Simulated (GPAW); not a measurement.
# V2Cd2O7 (C2/m): the V K absorption edge

What does one-electron theory with a core hole give for the V K edge of V2Cd2O7 (C2/m)?

Calculated with GPAW 26.7.0; X-ray absorption from dipole matrix elements to empty bands, plane-wave PAW LDA+U.

## (1) Set-up

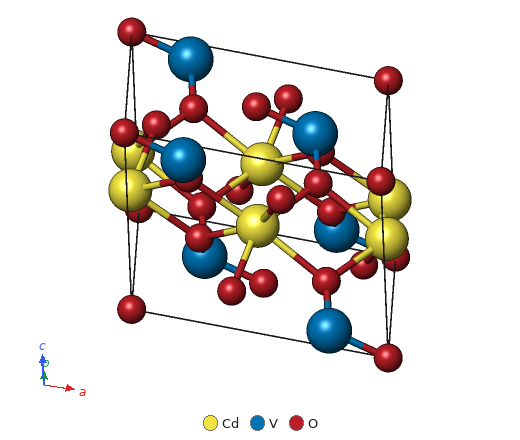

Start, viewed slightly off an axis; cadmium yellow, vanadium blue, oxygen red. This picture shows the conventional cell, with its axes. Bonds to atoms that aren't drawn are left out. Some periodic images of atoms are drawn too.

As a file:

```
Cd V O
1.0
     3.53158   -4.53231    0.00000
     3.53158    4.53231    0.00000
    -1.13414    0.00000    4.87653
Cd V O
2 2 7
Direct
  0.69417 0.30583 0.50000
  0.30583 0.69417 0.50000
  0.77303 0.77303 0.09181
  0.22697 0.22697 0.90819
  0.39599 0.39599 0.21199
  0.60401 0.60401 0.78801
  0.00000 0.00000 0.00000
  0.60673 0.91790 0.28003
  0.08210 0.39327 0.71997
  0.39327 0.08210 0.71997
  0.91790 0.60673 0.28003
```

## (2) Ground state of the crystal

The ground state comes first: it tells whether the system has a gap, which decides how the excited electron is treated.

scf.py reads:

```python
import numpy as np
from ase import Atoms
from ase.parallel import parprint, paropen
from gpaw import GPAW, PW, FermiDirac, Mixer, MixerDif, setup_paths
from gpaw.test import gen
setup_paths.insert(0, '.')
gen('V', name='nch1s', xcname='LDA', corehole=(1, 0, 0), write_xml=True)
from gpaw.mpi import world
world.barrier()

atoms = Atoms('Cd2V2O7',
    cell=[[3.53157859, -4.53231285, 0],
     [3.53157859, 4.53231285, 0],
     [-1.13413649, 0, 4.87652725]],
    scaled_positions=[[0.69416659, 0.30583341, 0.5],
     [0.30583341, 0.69416659, 0.5],
     [0.77302733, 0.77302733, 0.09180961],
     [0.22697267, 0.22697267, 0.90819039],
     [0.3959921, 0.3959921, 0.2119937],
     [0.6040079, 0.6040079, 0.7880063],
     [0, 0, 0],
     [0.60672567, 0.91790181, 0.28002789],
     [0.08209819, 0.39327433, 0.71997211],
     [0.39327433, 0.08209819, 0.71997211],
     [0.91790181, 0.60672567, 0.28002789]],
    magmoms=[0.0, 0.0, 2.0, -2.0, 0.0, 0.0, 0.0, 0.0, 0.0, 0.0, 0.0],
    pbc=True)
atoms.calc = calc = GPAW(legacy_gpaw=True, mode=PW(500, force_complex_dtype=True), xc='LDA', setups={'V': ':d,3.3', 2: 'nch1s:d,3.3'},
    kpts={'size': (3, 3, 3), 'gamma': True}, occupations=FermiDirac(0.05),
    charge=0, mixer=MixerDif(0.05, 8, 50), maxiter=150,
    convergence={'density': 0.0001, 'eigenstates': 1e-6}, txt='scf.txt')
energy = atoms.get_potential_energy() + calc.get_reference_energy()
ef = calc.get_fermi_level()
out = dict(energy=energy, fermi=ef, forces=atoms.get_forces().tolist(), magmoms=atoms.get_magnetic_moments().tolist())
parprint(f'all-electron energy {energy:.4f} eV, Fermi level {ef:.4f} eV')
ev = np.array([[calc.get_eigenvalues(k, s) for k in range(len(calc.get_ibz_k_points()))] for s in range(calc.get_number_of_spins())])
out['homo'], out['lumo'], out['counts'] = ev[ev < ef].max(), ev[ev > ef].min(), sorted(set((ev < ef).sum((0, 2)).tolist()))
out['filled'] = (ev[:, 0] < ef).sum(1).tolist()
import json
with paropen('out.json', 'w') as f:
    json.dump(out, f)
```

On the command line:

```console
> OMP_NUM_THREADS=1 mpirun -n 4 gpaw python scf.py
```

Numbers of over 12 decimals in the logs are rounded to 6 here.

Log:

```text
Input parameters:
  convergence: {density: 0.0001,
                eigenstates: 1e-06}
  kpts: {gamma: True,
         size: (3, 3, 3)}
  maxiter: 150
  mixer: {backend: pulay,
          beta: 0.05,
          method: difference,
          nmaxold: 8,
          weight: 50}
  mode: {ecut: 500.0,
         force_complex_dtype: True,
         name: pw}
  occupations: {fixmagmom: False,
                name: fermi-dirac,
                width: 0.05}
  setups: {2: nch1s:d,3.3,
           V: :d,3.3}

Initialize ...

[... PAW data sets ...]

Reference energy: -369802.493451  # eV

Spin-polarized calculation.
Initial magnetic moment: 0.000000

[... convergence settings ...]
Symmetries present (total): 2
  [... symmetry matrices ...]

27 k-points: 3 x 3 x 3 Monkhorst-Pack grid
10 k-points in the irreducible part of the Brillouin zone
       k-points in crystal coordinates                weights
   0:     0.00000000    0.00000000    0.00000000          1/27
   1:     0.00000000    0.00000000    0.33333333          2/27
   2:     0.33333333   -0.33333333    0.00000000          2/27
   3:     0.33333333   -0.33333333    0.33333333          4/27
   4:     0.33333333    0.00000000   -0.33333333          4/27
   5:     0.33333333    0.00000000    0.00000000          4/27
   6:     0.33333333    0.00000000    0.33333333          4/27
   7:     0.33333333    0.33333333   -0.33333333          2/27
   8:     0.33333333    0.33333333    0.00000000          2/27
   9:     0.33333333    0.33333333    0.33333333          2/27

Wave functions: Plane wave expansion
  Cutoff energy: 500.000 eV
  Number of coefficients (min, max): 3941, 3987
  Pulay-stress correction: 0.000000 eV/Ang^3 (de/decut=0.000000)
  Using FFTW library
  Wavefunction extrapolation:
    Improved wavefunction reuse through dual PAW basis

Occupation numbers: Fermi-Dirac:
  width: 0.0500  # eV

Eigensolver
   Davidson(niter=2)

Densities:
  Coarse grid: 30*30*27 grid
  Fine grid: 60*60*54 grid
  Total Charge: 0.000000

Density mixing:
  Method: difference
  Backend: pulay
  Linear mixing parameter: 0.05
  old densities: 8
  Width of damping distribution: 1.1
  Damping of long wavelength oscillations: 50

[... Hamiltonian set-up ...]
Number of atoms: 11
Number of atomic orbitals: 72
Number of bands in calculation: 60
Number of valence electrons: 92
Bands to converge: occupied

... initialized

Initializing position-dependent things.

Density initialized from atomic densities
Creating initial wave functions:
  60 bands from LCAO basis set

          VO
                 Od
          O
               Cd     O
               O    O
        O             V

Atomic positions and initial magnetic moments

Positions:
   0 Cd     2.964510   -1.760047    2.438264    ( 0.0000,  0.0000,  0.0000)
   1 Cd     2.964510    1.760047    2.438264    ( 0.0000,  0.0000,  0.0000)
   2 V      5.355889   -0.000000    0.447712    ( 0.0000,  0.0000,  2.0000)
   3 V      0.573132   -0.000000    4.428815    ( 0.0000,  0.0000, -2.0000)
   4 O      2.556525    0.000000    1.033793    ( 0.0000,  0.0000,  0.0000)
   5 O      3.372496    0.000000    3.842734    ( 0.0000,  0.0000,  0.0000)
   6 O      0.000000    0.000000    0.000000    ( 0.0000,  0.0000,  0.0000)
   7 O      5.066752    1.410348    1.365564    ( 0.0000,  0.0000,  0.0000)
   8 O      0.862269    1.410348    3.510964    ( 0.0000,  0.0000,  0.0000)
   9 O      0.862269   -1.410348    3.510964    ( 0.0000,  0.0000,  0.0000)
  10 O      5.066752   -1.410348    1.365564    ( 0.0000,  0.0000,  0.0000)

Unit cell:
           periodic     x           y           z      points  spacing
  1. axis:    yes    3.531579   -4.532313    0.000000    30     0.1827
  2. axis:    yes    3.531579    4.532313    0.000000    30     0.1827
  3. axis:    yes   -1.134136    0.000000    4.876527    27     0.1806

  Lengths:   5.745773   5.745773   5.006674
[...]
iter:  12   -75.350296c  -3.86  -2.62    -0.0000
iter:  13   -75.349974c  -4.26  -3.28    -0.0000
iter:  14   -75.350012c  -5.19  -3.29    +0.0000
iter:  15   -75.350132c  -5.25  -3.55    -0.0000
iter:  16   -75.350039c  -5.04  -3.35    +0.0000
iter:  17   -75.350015c  -5.34  -3.86    +0.0000
iter:  18   -75.350015c  -5.89  -4.26c   -0.0000
iter:  19   -75.350014c  -6.63c -4.31c   -0.0000

Converged after 19 iterations.

Dipole moment: (-0.000000, 0.000000, 0.000000) |e|*Ang

Total magnetic moment: (0.000000, 0.000000, -0.000000)
Local magnetic moments:
   0 Cd ( 0.000000,  0.000000,  0.000000)
   1 Cd ( 0.000000,  0.000000,  0.000000)
   2 V  ( 0.000000,  0.000000,  0.000002)
   3 V  ( 0.000000,  0.000000, -0.000002)
   4 O  ( 0.000000,  0.000000,  0.000000)
   5 O  ( 0.000000,  0.000000, -0.000000)
   6 O  ( 0.000000,  0.000000,  0.000000)
   7 O  ( 0.000000,  0.000000, -0.000000)
   8 O  ( 0.000000,  0.000000,  0.000000)
   9 O  ( 0.000000,  0.000000,  0.000000)
  10 O  ( 0.000000,  0.000000, -0.000000)

Energy contributions relative to reference atoms: (reference = -369802.493451)

Kinetic:        +57.984508
Potential:      -67.063592
External:        +0.000000
XC:             -66.130594
Entropy (-ST):   -0.000000
Local:           -0.140337
SIC:             +0.000000
--------------------------
Free energy:    -75.350014
Extrapolated:   -75.350014

Spin contamination: 0.000005 electrons
Showing only first 2 kpts
                      Up                     Down
 Kpt  Band  Eigenvalues  Occupancy  Eigenvalues  Occupancy
  0    44      1.58220    1.00000      1.58220    1.00000
  0    45      1.86790    1.00000      1.86790    1.00000
  0    46      5.09343    0.00000      5.09343    0.00000
  0    47      5.15923    0.00000      5.15923    0.00000

  1    44      1.70094    1.00000      1.70094    1.00000
  1    45      1.89162    1.00000      1.89162    1.00000
  1    46      5.02161    0.00000      5.02161    0.00000
  1    47      5.26189    0.00000      5.26189    0.00000

Fermi level: 3.43402

Gap: 2.782 eV
Transition (v -> c):
  (s=0, k=6, n=45, [0.33, 0.00, 0.33]) -> (s=1, k=2, n=46, [0.33, -0.33, 0.00])
Direct/indirect transitions are different
Direct gap: 2.883 eV
Transition at: (s=0->1, k=2, n=45, [0.33, -0.33, 0.00])

Forces in eV/Ang:
  0 Cd    0.00000    0.10764    0.00000
  1 Cd    0.00000   -0.10764    0.00000
  2 V    -0.12627    0.00000    0.05698
  3 V     0.12627    0.00000   -0.05698
  4 O    -0.15842    0.00000   -0.21925
  5 O     0.15842    0.00000    0.21925
  6 O     0.00000    0.00000   -0.00000
  7 O     0.13307   -0.28206   -0.10715
  8 O    -0.13307   -0.28206    0.10715
  9 O    -0.13307    0.28206    0.10715
 10 O     0.13307    0.28206   -0.10715
Scalar-relativistic atomic LDA calculation for V (Vanadium, Z=23)
Core hole in 1s state (1s occupation: 2.0)
600 radial gridpoints.
|------------------------------------------------|
|------------------------------------------------|
[... the atom generator's iteration count ...]

Energy contributions:
-------------------------
Kinetic:     +955.029371
XC:           -43.122236
Potential:  -1858.849044
-------------------------
Total:       -946.941909

state      eigenvalue         ekin         rmax
-----------------------------------------------
1s^2.0 :  -196.597232   257.919670        0.044
2s^2.0 :   -22.085145    45.302139        0.256
2p^6.0 :   -18.478769    44.150141        0.208
3s^2.0 :    -2.565793     9.552670        0.820
3p^6.0 :    -1.615533     8.189495        0.844
3d^3.0 :    -0.197746     4.508086        0.888
4s^2.0 :    -0.178072     0.959169        2.730
4p^0.0 :    -0.056085     0.492748        3.640
-----------------------------------------------
(units: Bohr and Hartree)

Generating PAW setup
Kinetic energy of the core from tauc = 876.584188
Cutoffs:
rc(s)=2.370
rc(p)=2.420
rc(d)=2.210
rc(vbar)=2.310
rc(comp)=2.240
rc(nct)=2.420

Kinetic energy of the core states: 871.344464
Charge: 0.0
Core electrons: 10.0
Valence electrons: 13.0
Pseudo-core charge: 0.000000
Shape function alpha=1.993
Pseudo-electron charge 4.828295
state    eigenvalue         norm
--------------------------------
3s(2) :    -2.565793     0.236428
4s(2) :    -0.178072     1.003464
3p(6) :    -1.615533     0.171625
4p(0) :    -0.056085     0.989693
3d(3) :    -0.197746     0.439587
*d    :     0.802254
--------------------------------

Diagonalizing with gridspacing h=0.050

state   all-electron     PAW
-------------------------------
3s:      -2.565793    -2.566150
3p:      -1.615533    -1.616425
3d:      -0.197746    -0.198316
*f:                    0.067119
-------------------------------
all-electron energy -369877.8435 eV, Fermi level 3.4340 eV
```

The job ended after 32 s (4 MPI ranks of Intel Xeon Platinum 8488C (Sapphire Rapids), shared host; peak memory 0.28 GiB; 2.1 min of CPU time).

The mesh shows a gap of 2.78 eV, so the hole is first treated in a charged cell, without the excited electron.

## (3) Cell without a hole, the energy reference

The photon energy needs a difference of total energies, so the cell and mesh of the coming hole run are first run without a hole.

This run holds the same structure in another cell (a 5.746 → 5.007 Å, c 5.007 → 5.746 Å, α 98.0 → 104.1°, γ 104.1 → 98.0°).

scf.py reads:

```python
import numpy as np
from ase import Atoms
from ase.parallel import parprint, paropen
from gpaw import GPAW, PW, FermiDirac, Mixer, MixerDif, setup_paths
from gpaw.test import gen
setup_paths.insert(0, '.')
gen('V', name='nch1s', xcname='LDA', corehole=(1, 0, 0), write_xml=True)
from gpaw.mpi import world
world.barrier()

atoms = Atoms('Cd2V2O7',
    cell=[[-1.13413649, 0, 4.87652725],
     [3.53157859, -4.53231285, 0],
     [3.53157859, 4.53231285, 0]],
    scaled_positions=[[0.5, 0.69416659, 0.30583341],
     [0.5, 0.30583341, 0.69416659],
     [0.09180961, 0.77302733, 0.77302733],
     [0.90819039, 0.22697267, 0.22697267],
     [0.2119937, 0.3959921, 0.3959921],
     [0.7880063, 0.6040079, 0.6040079],
     [0, 0, 0],
     [0.28002789, 0.60672567, 0.91790181],
     [0.71997211, 0.08209819, 0.39327433],
     [0.71997211, 0.39327433, 0.08209819],
     [0.28002789, 0.91790181, 0.60672567]],
    magmoms=[0.0, 0.0, 2.0, -2.0, 0.0, 0.0, 0.0, 0.0, 0.0, 0.0, 0.0],
    pbc=True)
atoms.calc = calc = GPAW(legacy_gpaw=True, mode=PW(500, force_complex_dtype=True), xc='LDA', setups={'V': ':d,3.3', 2: 'nch1s:d,3.3'},
    kpts={'size': (3, 3, 3), 'gamma': True}, occupations=FermiDirac(0.02),
    charge=0, mixer=MixerDif(0.05, 8, 50), maxiter=150,
    convergence={'density': 0.0001, 'eigenstates': 1e-6}, txt='scf.txt')
energy = atoms.get_potential_energy() + calc.get_reference_energy()
ef = calc.get_fermi_level()
out = dict(energy=energy, fermi=ef, forces=atoms.get_forces().tolist(), magmoms=atoms.get_magnetic_moments().tolist())
parprint(f'all-electron energy {energy:.4f} eV, Fermi level {ef:.4f} eV')
ev = np.array([[calc.get_eigenvalues(k, s) for k in range(len(calc.get_ibz_k_points()))] for s in range(calc.get_number_of_spins())])
out['homo'], out['lumo'], out['counts'] = ev[ev < ef].max(), ev[ev > ef].min(), sorted(set((ev < ef).sum((0, 2)).tolist()))
out['filled'] = (ev[:, 0] < ef).sum(1).tolist()
import json
with paropen('out.json', 'w') as f:
    json.dump(out, f)
```

Log:

```text
Input parameters:
  convergence: {density: 0.0001,
                eigenstates: 1e-06}
  kpts: {gamma: True,
         size: (3, 3, 3)}
  maxiter: 150
  mixer: {backend: pulay,
          beta: 0.05,
          method: difference,
          nmaxold: 8,
          weight: 50}
  mode: {ecut: 500.0,
         force_complex_dtype: True,
         name: pw}
  occupations: {fixmagmom: False,
                name: fermi-dirac,
[...]
4s(2) :    -0.178072     1.003464
3p(6) :    -1.615533     0.171625
4p(0) :    -0.056085     0.989693
3d(3) :    -0.197746     0.439587
*d    :     0.802254
--------------------------------

Diagonalizing with gridspacing h=0.050

state   all-electron     PAW
-------------------------------
3s:      -2.565793    -2.566150
3p:      -1.615533    -1.616425
3d:      -0.197746    -0.198316
*f:                    0.067119
-------------------------------
all-electron energy -369877.8435 eV, Fermi level 2.5097 eV
[key lines of the parts left out:]
Converged after 19 iterations.
Dipole moment: (-0.000000, 0.000000, 0.000000) |e|*Ang
Free energy:    -75.350014
Fermi level: 2.50973
```

Wall time 33 s (4 MPI ranks); peak memory 0.29 GiB; 2.2 min of CPU time.

Reference energy: -369877.844 eV with the cores included.

(Part 1 of 3 ends here.)

[Banner, clock and machine lines of the logs are left out without a mark of their own.]

[Logs are printed without paths, hosts, clocks, repeated set-up lines and the standing remarks that a program may print on its own settings, such as how far it seeks lower states.]

[Hosts, paths, dates, database ids (printed as entryN), source tags and the programs' standing remarks are cut or masked in the printed files.]

[Lists of maxima count a maximum above −3 eV only where it reaches 4 % of the highest in the window and stands out from its surroundings by 2 % of it (1.5 % where it reaches 55 %); shoulders and weaker maxima are passed over, and of the rest the first, up to two pre-edge ones and the few strongest are named.]
